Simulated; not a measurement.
# Run report: Gd, single-point calculation

Gd (Im-3m, 4 atoms in the cell), computed with DFT, PBE, PAW with the program's default frozen-core files, scalar-relativistic, spin-polarised.

The structure derives from an entry of the Crystallography Open Database. It belongs to a series of runs on one base structure; here: parallel moments, PAW files. Figures and captions count atoms from 1; the log counts them from 0 in places.

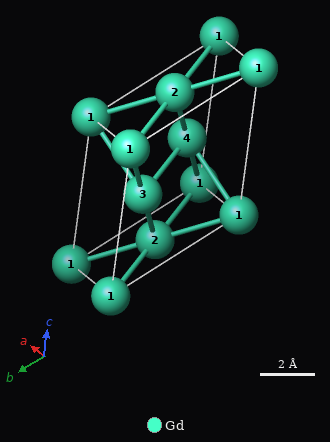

Figure 1. The input geometry (ball-and-stick view of the reduced cell, seen at an oblique angle; atoms are numbered from 1 in the order of the input). Near neighbours in the crystal (not all of them lie inside the picture): Gd has 8 Gd at 3.51 Å.

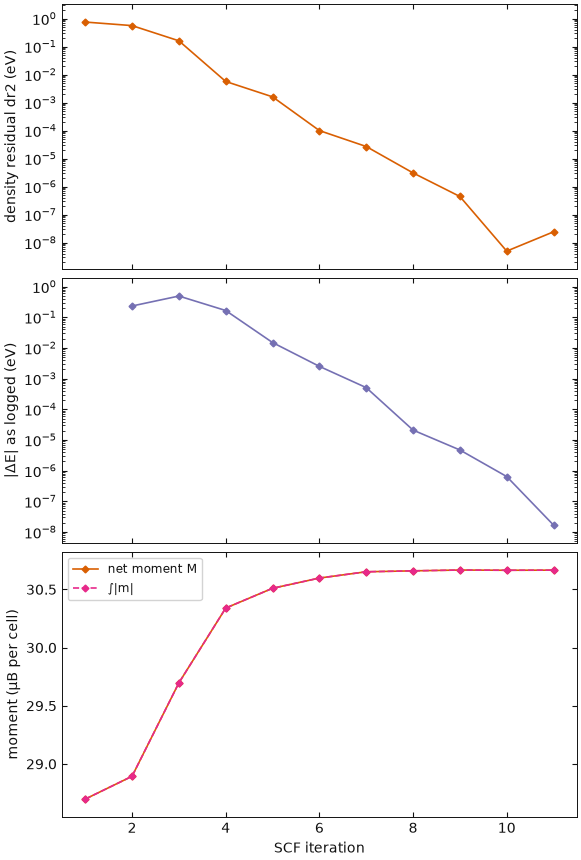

Figure 2. Convergence of the self-consistent field: density residual dr2, size of the energy change and magnetic moment against the SCF iteration. The residual comes down, with one marked jump up, by a factor of about 5, at step 11. The net moment goes from 28.7 to 30.7 μB per cell.

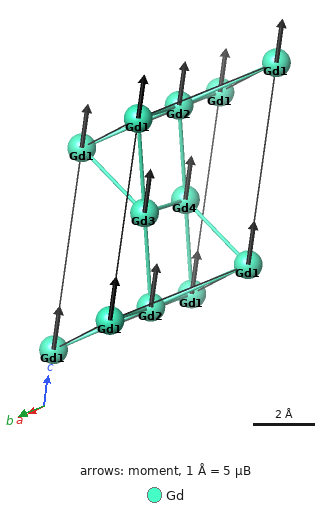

Figure 3. Magnetic moments of the sites as black arrows (ball-and-stick view of the reduced cell, seen at an oblique angle; atoms are numbered from 1 in the order of the input); small moments hardly show. The run is collinear, so the axis drawn is arbitrary. Site moments: all 4 Gd atoms (7.36 μB). They are counted near the atoms and needn't add up to the moment of the cell.

The input and output of the run follow.

**The input**
```yaml
crystal:
  lattice:
    - [0.0, -4.05, 4.05]
    - [4.05, 0.0, 0.0]
    - [2.025, 2.025, 6.075]
  atoms:
    - { symbol: Gd, position: [0.0, 0.0, 0.0], spin: 7.0 }
    - { symbol: Gd, position: [0.5, 0.5, 0.0], spin: 7.0 }
    - { symbol: Gd, position: [0.75, 0.25, 0.5], spin: 7.0 }
    - { symbol: Gd, position: [0.25, 0.75, 0.5], spin: 7.0 }
magnetization:
  spin_polarized: true
kpoints:
  mp_grid: { grid: [8, 8, 8] }
scf:
  occupations: { method: fermi_dirac, width: 0.03 }
hamiltonian:
  xc: pbe
  pseudopotentials: { kind: paw }
output:
  forces: true
  stress: true
  eigenvalues: true
  populations: true
```

Launched with:
```bash
dft run input.yaml --threads 2 --pin off --max-ram 6144MiB --backend cpu --events-out ev --progress --plain --runs-dir out
```

**The program's output**
```
Gd: projections on atomic orbitals take those of the free atom [Kr 4d10] 4f7 5s2 5p6 5d1 6s2, of charge +0.00 (hamiltonian.pseudopotentials.projection_atoms); the dataset's partial waves leave at most 2.5e-4 of an orbital's norm unspanned inside its sphere
Engine: dft, x86_64-unknown-linux-gnu
Pseudopotentials: kind: paw
Pseudopotential: Gd, paw, valence charge 18, recommended cutoff 420 eV (normal), Gd.paw
Functional definition: PBE
  parameter kappa = 0.804
  parameter beta = 0.06672455060314922
  exchange = pbe_x(kappa = kappa, mu = beta*pi^2/3)
  correlation = pbe_c(beta = beta)
Crystal: 4 atoms, lattice volume = 132.860 Å³
Basis set: ecut = 420 eV, 2589 PW (Γ), exchange–correlation on 80×60×90 points (8 copies of the dense FFT grid, shifted against one another)
Bands: 60, of which v1, the nominal top of the filled ones, is band 36 counted from 1 (35 counted from 0)
Symmetry: 32 space group operations
Space group: Im-3m (ITA 229), of the structure as read, at distance tolerance 5.1e-5 Å
Magnetic group: BNS 229.140 (UNI 1642), of the structure as read, at distance tolerance 5.1e-5 Å
k-points: 95 of 512
Non-local potential: Gd, projectors of the file, l = 0: 3, l = 1: 2, l = 2: 2, l = 3: 3
PAW form: soft (Blöchl's): semilocal exchange-correlation on the pseudo side does not see the compensation charge
PAW one-centre angular grid: Gd, 590 points (default); XC on 64 Gauss nodes
Initial density: superposition of atomic densities (chi_scale 0.1, normalization cell)
Starting moments: Σ|m| = 28 μB on 4 of 4 sites
Initial wavefunctions: pseudopotential atomic-orbital guess
Functional: x = pbe(κ = 0.804, μ = 0.2195149727645171), c = pbe(β = 0.06672455060314922)
iter 1 solved again at ethr=1.03e-3 eV; its pass at ethr=3.10e-3 eV (dr2=7.44e-1 eV) is discarded
SCF iter   1: F=—  HF=-37327.612912 eV  |F-HF|=—  |Δ(HF+E_count)|=         —  Δρ=2.82e-2 (↑8.02e-3 ↓2.82e-2)  dr2=7.47e-1  dr2_m=3.59e-1  M=28.698 μB ∫|m|=28.698 μB  β_m=0.30  ethr=1.03e-3  ⟨swp⟩=1.1  Hψ=49344  notcnv=0
Mixer restart at iter 1: flushing history
preconditioner: auto → Kerker (q_TF=auto, 2.463 Å⁻¹)  [metal: Δε(μ)=0.003 eV  Ē_g=11.121 eV  σ=0.030 eV  W_gap=0.02  n_scr=38 (ndim 8)  ℏωp=25.8 eV  f_vac=0.000  D(μ)=17.12/eV (n_scr^D=250)]
spin=Collinear: Kerker preconditioning applied to the charge; magnetization (m = ρ↑ − ρ↓) channel mixes plain (no charge-response kernel on spin).
SCF iter   2: F=—  HF=-37327.846188 eV  |F-HF|=—  |Δ(HF+E_count)|=   2.33e-1  Δρ=2.39e-2 (↑6.99e-3 ↓2.39e-2)  dr2=5.58e-1  dr2_m=2.61e-1  M=28.894 μB ∫|m|=28.894 μB  β_m=0.38  ethr=1.03e-3  ⟨swp⟩=1.6  Hψ=13892  notcnv=0  defer=4
SCF iter   3: F=—  HF=-37328.338673 eV  |F-HF|=—  |Δ(HF+E_count)|=   4.92e-1  Δρ=1.14e-2 (↑3.02e-3 ↓1.14e-2)  dr2=1.60e-1  dr2_m=5.24e-2  M=29.697 μB ∫|m|=29.697 μB  β_m=0.59  ethr=7.74e-4  ⟨swp⟩=3.3  Hψ=26537  notcnv=0  defer=153
SCF iter   4: F=—  HF=-37328.504697 eV  |F-HF|=—  |Δ(HF+E_count)|=   1.66e-1  Δρ=2.42e-3 (↑1.66e-3 ↓2.42e-3)  dr2=5.66e-3  dr2_m=2.78e-3  M=30.340 μB ∫|m|=30.340 μB  β_m=0.73  ethr=2.22e-4  ⟨swp⟩=3.2  Hψ=27373  notcnv=0  defer=232
SCF iter   5: F=—  HF=-37328.519662 eV  |F-HF|=—  |Δ(HF+E_count)|=   1.50e-2  Δρ=9.80e-4 (↑7.24e-4 ↓9.80e-4)  dr2=1.60e-3  dr2_m=5.41e-4  M=30.510 μB ∫|m|=30.510 μB  β_m=0.79  ethr=7.87e-6  ⟨swp⟩=2.6  Hψ=24261  notcnv=0  defer=341
SCF iter   6: F=—  HF=-37328.522171 eV  |F-HF|=—  |Δ(HF+E_count)|=   2.51e-3  Δρ=3.05e-4 (↑3.05e-4 ↓2.81e-4)  dr2=1.00e-4  dr2_m=7.59e-5  M=30.598 μB ∫|m|=30.598 μB  β_m=0.89  ethr=2.22e-6  ⟨swp⟩=2.1  Hψ=21798  notcnv=0  defer=341
SCF iter   7: F=—  HF=-37328.522680 eV  |F-HF|=—  |Δ(HF+E_count)|=   5.09e-4  Δρ=9.57e-5 (↑9.57e-5 ↓8.55e-5)  dr2=2.70e-5  dr2_m=3.64e-6  M=30.652 μB ∫|m|=30.652 μB  β_m=0.95  ethr=1.39e-7  ⟨swp⟩=2.5  Hψ=21274  notcnv=0  defer=341
SCF iter   8: F=—  HF=-37328.522701 eV  |F-HF|=—  |Δ(HF+E_count)|=   2.10e-5  Δρ=4.78e-5 (↑2.65e-5 ↓4.78e-5)  dr2=3.08e-6  dr2_m=9.64e-7  M=30.660 μB ∫|m|=30.660 μB  β_m=0.97  ethr=3.75e-8  ⟨swp⟩=2.5  Hψ=17904  notcnv=0  defer=341
SCF iter   9: F=—  HF=-37328.522706 eV  |F-HF|=—  |Δ(HF+E_count)|=   4.72e-6  Δρ=1.47e-5 (↑7.92e-6 ↓1.47e-5)  dr2=4.44e-7  dr2_m=5.31e-8  M=30.667 μB ∫|m|=30.667 μB  β_m=0.99  ethr=4.27e-9  ⟨swp⟩=2.5  Hψ=18771  notcnv=0  defer=341
SCF iter  10: F=—  HF=-37328.522706 eV  |F-HF|=—  |Δ(HF+E_count)|=   6.42e-7  Δρ=2.74e-6 (↑1.62e-6 ↓2.74e-6)  dr2=4.99e-9  dr2_m=4.75e-9  M=30.665 μB ∫|m|=30.665 μB  β_m=0.95  ethr=6.17e-10  ⟨swp⟩=2.1  Hψ=18587  notcnv=0  defer=341
SCF iter  11: F=-37328.522706 eV  HF=-37328.522706 eV  |F-HF|=2.37e-8  |Δ(HF+E_count)|=   1.68e-8  Δρ=5.16e-6 (↑1.14e-6 ↓5.16e-6)  dr2=2.44e-8  dr2_m=9.99e-9  M=30.666 μB ∫|m|=30.666 μB  ethr=6.93e-12  ⟨swp⟩=7.0  Hψ=37236  notcnv=0
SCF 1 converged in 11 iterations: F = -37328.522706 eV  dr2 = 2.44e-8
  greatest PAW one-centre occupation: 0.999 electrons in one spin orbital (limit 2), on the Gd atom at site 3 (counted from 0), in its partial waves of l = 0
the search or the solves at the SCF's close seem to have found levels that the self-consistency loop had missed (the run counts 1). By its estimate they hold under 1e-12 electrons; where the run keeps them, the occupations were computed again with them
SCF converged after 11 iterations
Magnetization: 30.6655 μB (51.3328 up, 20.6672 down)
Absolute magnetization: 30.6655 μB (∫|ρ↑−ρ↓|, with the PAW one-centre terms)
Spin contamination: 0.0243 ħ² per cell (⟨S²⟩ above its minimum at these occupations)
Per-site moments (μB) at R_I (Å): [(7.3631346825034, 1.4468036901973778), (7.3631346825034, 1.4468036901973778), (7.3631346825033965, 1.4468036901973778), (7.3631346825033965, 1.4468036901973778)]
Free energy (F): -37328.522706 eV
Harris-Foulkes:  -37328.522706 eV  (|F-HF|=2.37e-8)
Internal energy: -37328.499043 eV  (E = F + TS)
E sigma→0 (E₀):  -37328.510875 eV
Entropy (-TS):   -0.023663 eV (-5.916 meV/atom)
Fermi energy:    12.199497 eV
--- Per-component energies (eV) ---
  E_band       = -133.212999
  E_kinetic    = 1610.243035
  E_local      = -8488.943990  (includes V_loc(G=0)·N_el)
  E_nonlocal   = 1157.118949
  E_hartree    = 3506.458218
  E_xc         = -931.504289
  E_vxc        = -1009.713419  (∫ρ·V_xc dr)
  E_paw        = -25797.283529  (= ΣΔE_a)
  E_vpaw       = -414.851864  (= ΣTr[D̂ρ^β])
  E_aug_tail   = 0.000000  (compensation charges beyond the density's cutoff)
  E_ewald      = -8384.587438
  E_smearing   = -0.023663  (= −TS)
  E_closure    = 0.000000  (closes the sum)
  Σ components = -37328.522706   (vs F -37328.522706, Δ=0.00e0)
--- Forces (eV/Å), atoms counted from 1 ---
  atom   1  Gd     0.00000000     0.00000000     0.00000000
  atom   2  Gd     0.00000000     0.00000000     0.00000000
  atom   3  Gd    -0.00000000     0.00000000     0.00000000
  atom   4  Gd     0.00000000     0.00000000    -0.00000000
  max |Σ_I F_I| component: 6.42e-27 eV/Å
--- Stress (GPa, compression-positive) ---
       -0.192978      -0.000000       0.000000
        0.000000      -0.066440       0.029377
        0.000000       0.029377      -0.066440
  P = ⅓ Tr σ = -0.1086 GPa (-1.086 kbar)
--- Band table (eV; the first three rows and the last of 190) ---
  k-point 0 ↑: bands = ["-33.0770", "-33.0107", "-32.9860", "-32.9860", "-10.8347", "-10.7326", "-10.7326", "-10.5022", "-10.5022", "-10.3939", "-10.3939", "-10.3705", "-10.1473", "-10.1460", "-10.1438", "-10.1438", "7.1406", "7.3671", "7.3671", "7.3678", "7.3699", "7.3699", "7.3788", "7.3934", "7.4061", "7.4061", "7.4073", "7.4148", "7.4148", "7.4472", "7.4472", "7.4673", "7.4673", "7.4679", "7.4862", "7.4887", "7.4887", "7.4905", "7.4924", "7.4924", "7.4942", "7.4959", "7.4961", "7.5068", "7.5246", "9.7667", "10.7947", "10.7947", "11.4375", "11.4375", "11.8778", "13.2872", "13.4670", "13.4680", "13.4687", "13.6447", "13.6447", "13.9990", "13.9990", "15.5916"]
  k-point 1 ↑: bands = ["-33.0745", "-33.0132", "-32.9955", "-32.9765", "-10.8101", "-10.7720", "-10.6927", "-10.5514", "-10.4847", "-10.4523", "-10.3622", "-10.3012", "-10.1720", "-10.1548", "-10.1472", "-10.1439", "7.2523", "7.3583", "7.3685", "7.3697", "7.3712", "7.3795", "7.3802", "7.3955", "7.3969", "7.4096", "7.4117", "7.4149", "7.4178", "7.4346", "7.4635", "7.4646", "7.4692", "7.4745", "7.4802", "7.4807", "7.4892", "7.4894", "7.4928", "7.4929", "7.4946", "7.4967", "7.4970", "7.5066", "7.5199", "9.7354", "10.5482", "10.7447", "10.9573", "11.9265", "11.9972", "12.8995", "13.0899", "13.3884", "13.4418", "13.5854", "14.1226", "14.4959", "14.5489", "15.5660"]
  k-point 2 ↑: bands = ["-33.0674", "-33.0205", "-33.0035", "-32.9685", "-10.8051", "-10.7395", "-10.6586", "-10.5927", "-10.5603", "-10.4096", "-10.3384", "-10.2515", "-10.2210", "-10.1797", "-10.1468", "-10.1442", "7.3480", "7.3724", "7.3776", "7.3808", "7.3811", "7.3864", "7.3878", "7.4072", "7.4092", "7.4154", "7.4199", "7.4204", "7.4267", "7.4513", "7.4655", "7.4740", "7.4773", "7.4834", "7.4842", "7.4857", "7.4868", "7.4874", "7.4891", "7.4911", "7.5026", "7.5036", "7.5062", "7.5106", "7.5754", "9.5839", "10.1704", "10.5325", "10.5910", "12.0688", "12.3422", "12.5793", "12.7469", "13.1764", "13.3259", "13.9303", "14.6681", "15.3259", "15.4629", "15.5768"]
  k-point 94 ↓: bands = ["-29.8110", "-29.8110", "-29.8110", "-29.8110", "-8.4565", "-8.4565", "-8.4565", "-8.4565", "-7.9791", "-7.9791", "-7.9791", "-7.9791", "-7.7367", "-7.7367", "-7.7367", "-7.7367", "10.9992", "10.9992", "10.9992", "10.9992", "12.4899", "12.4899", "12.4899", "12.4899", "12.5615", "12.5615", "12.5615", "12.5615", "12.6536", "12.6536", "12.6536", "12.6536", "12.7039", "12.7039", "12.7039", "12.7039", "12.7471", "12.7471", "12.7471", "12.7471", "12.7777", "12.7777", "12.7777", "12.7777", "12.7969", "12.7969", "12.7969", "12.7969", "13.1934", "13.1934", "13.1934", "13.1934", "13.9193", "13.9193", "13.9193", "13.9193", "16.7201", "16.7201", "16.7201", "16.7201"]
--- Löwdin populations: 4 sites ---
  site symbol       q [e]    m [muB]
     0     Gd     17.9666     7.6554
     1     Gd     17.9666     7.6554
     2     Gd     17.9666     7.6554
     3     Gd     17.9666     7.6554
  spilling = 0.001856 (of n_electrons = 72.000000)
```

**File populations.tsv**
```
# site	symbol	l	j	q_up	q_dn
# orbitals = lowdin
# n_electrons = 72.000000
# spilling = 0.001856
# projection_atom_Gd: [Kr 4d10] 4f7 5s2 5p6 5d1 6s2
0	Gd	0_5S	-	0.980835	0.982565
0	Gd	0_6S	-	0.390186	0.372375
0	Gd	1_5P	-	2.985170	2.965277
0	Gd	2_5D	-	1.460350	0.748390
0	Gd	3_4F	-	6.994468	0.086986
1	Gd	0_5S	-	0.980835	0.982565
1	Gd	0_6S	-	0.390186	0.372375
1	Gd	1_5P	-	2.985170	2.965277
1	Gd	2_5D	-	1.460350	0.748390
1	Gd	3_4F	-	6.994468	0.086986
2	Gd	0_5S	-	0.980835	0.982565
2	Gd	0_6S	-	0.390186	0.372375
2	Gd	1_5P	-	2.985170	2.965277
2	Gd	2_5D	-	1.460350	0.748390
2	Gd	3_4F	-	6.994468	0.086986
3	Gd	0_5S	-	0.980835	0.982565
3	Gd	0_6S	-	0.390186	0.372375
3	Gd	1_5P	-	2.985170	2.965277
3	Gd	2_5D	-	1.460350	0.748390
3	Gd	3_4F	-	6.994468	0.086986
```

**Summary**

| quantity | value |
| --- | --- |
| outcome | converged |
| space group (tolerance 0.01 Å) | Im-3m (229) |
| electrons treated | 72 |
| free energy | −37328.5227 eV |
| Fermi energy | 12.199 eV |
| net moment of the cell | 30.67 μB |
| integrated absolute moment | 30.67 μB |
| pressure | −0.11 GPa |
| largest force (length of the vector) | under 0.001 eV/Å |
| hardware | 2 threads of Intel Xeon (Sapphire Rapids), 32 GiB of memory available, shared host |
| wall time | 69 s (CPU time 2.2 min) |
| peak memory | 1.2 GiB |
